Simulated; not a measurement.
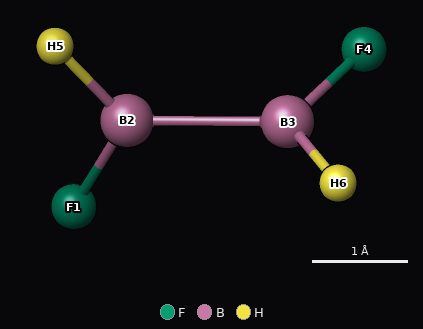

The structure as given in the input (ball-and-stick view, seen at a tilt; atoms are numbered from 1 in the order of the input).

## Single-point calculation of B$_{2}$H$_{2}$F$_{2}$

The run: single-point calculation of B$_{2}$H$_{2}$F$_{2}$, SMILES FBBF. Method and program: RKS HSE06 (plane-wave form)-D4/def2-TZVPP.

The geometry comes from this level: PBE0-D4/def2-TZVP.

Output
```
Functional definition: HSE06
  name "HSE06"
  cite "Heyd, Scuseria & Ernzerhof, J. Chem. Phys. 118, 8207 (2003) doi:10.1063/1.1564060"
  cite "Krukau, Vydrov, Izmaylov & Scuseria, J. Chem. Phys. 125, 224106 (2006) doi:10.1063/1.2404663"
  cite "Heyd & Scuseria, J. Chem. Phys. 120, 7274 (2004) doi:10.1063/1.1668634"
  cite "Ernzerhof & Perdew, J. Chem. Phys. 109, 3313 (1998) doi:10.1063/1.476928"
  cite "Perdew, Burke & Ernzerhof, Phys. Rev. Lett. 77, 3865 (1996) doi:10.1103/PhysRevLett.77.3865"
  parent pbe
  parameter a = 0.25
  parameter omega = 0.11/bohr
  # The whole range is PBE's own exchange, as in plane waves. The composition of these papers is wPBEh.
  exchange = pbe_x - a*pbe_x_sr(omega) + a*exact_x_sr(omega)
  correlation = pbe_c
768 factors; their error is unknown
72 factors; integrals over basis functions are off by at most 4.3e-7 eV
mean field evaluation 1: about -6814.1389 eV, gradient 3.4e1 eV
mean field evaluation 2: about -6813.1304 eV, gradient 4.6e1 eV
mean field evaluation 4: about -6815.9269 eV, gradient 8.4e-1 eV
mean field evaluation 8: about -6815.9449 eV, gradient 3.2e-1 eV
mean field -6815.94502273 eV, -250.4813595719 hartree, gradient 6.0e-5 eV, S^2 0.000000; 0 other end points of the search recorded, 0 dependent functions left out
reference -6815.94506074 eV, -250.4813609688 hartree; 15, 15 occupied and 137, 137 virtual orbitals, 768 factors
Total energy: -6815.99476194 eV, -250.4831874541 hartree
```

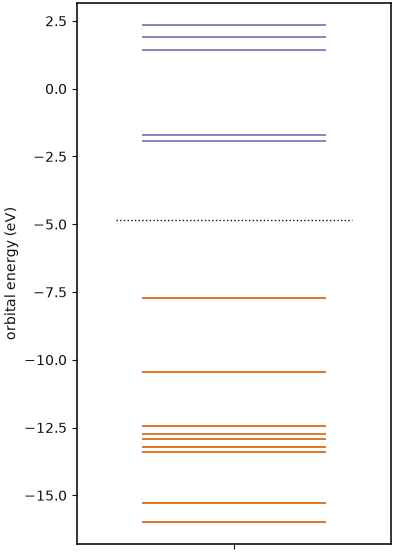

Orbital energies near the frontier; the dotted line parts filled from empty levels, and levels within 0.02 eV of each other stand side by side. Highest filled −7.74 eV, lowest empty −1.93 eV, 5.81 eV apart.

This output came from the following input.

Input file
```yaml
crystal:
  periodic: [false, false, false]
  atoms:
    - {symbol: F, position_ang: [-0.955023, 0.783346, -1.439964]}
    - {symbol: B, position_ang: [-0.181318, 0.745228, -0.364026]}
    - {symbol: B, position_ang: [0.185410, -0.748878, 0.388530]}
    - {symbol: F, position_ang: [1.301657, -1.397157, 0.086142]}
    - {symbol: H, position_ang: [0.196236, 1.812925, 0.048714]}
    - {symbol: H, position_ang: [-0.504962, -1.259363, 1.234504]}
basis:
  gaussian: {orbitals: def2-TZVPP}
hamiltonian: {xc: hse06, dispersion: d4}
output: {orbitals: {seedname: orbitals}}
```

Launched with:
```bash
dft run in.yaml --threads 2 --pin off --events-out ev --progress --plain --max-ram 4352MiB
```

Results in brief

```json
{"quantity": "outcome", "value": "converged"}
{"quantity": "total energy", "value": "−6815.9948 eV"}
{"quantity": "mean-field energy", "value": "−6815.9451 eV"}
{"quantity": "dispersion energy", "value": "−0.0497 eV"}
{"quantity": "SCF solution under orbital rotations", "value": "stable"}
{"quantity": "HOMO", "value": "−7.74 eV"}
{"quantity": "LUMO", "value": "−1.93 eV"}
{"quantity": "hardware", "value": "2 threads of Arm Neoverse V2, 23 GiB of memory available, shared host"}
{"quantity": "wall time", "value": "1.5 s (CPU time 2.8 s)"}
{"quantity": "peak memory", "value": "0.22 GiB"}
```
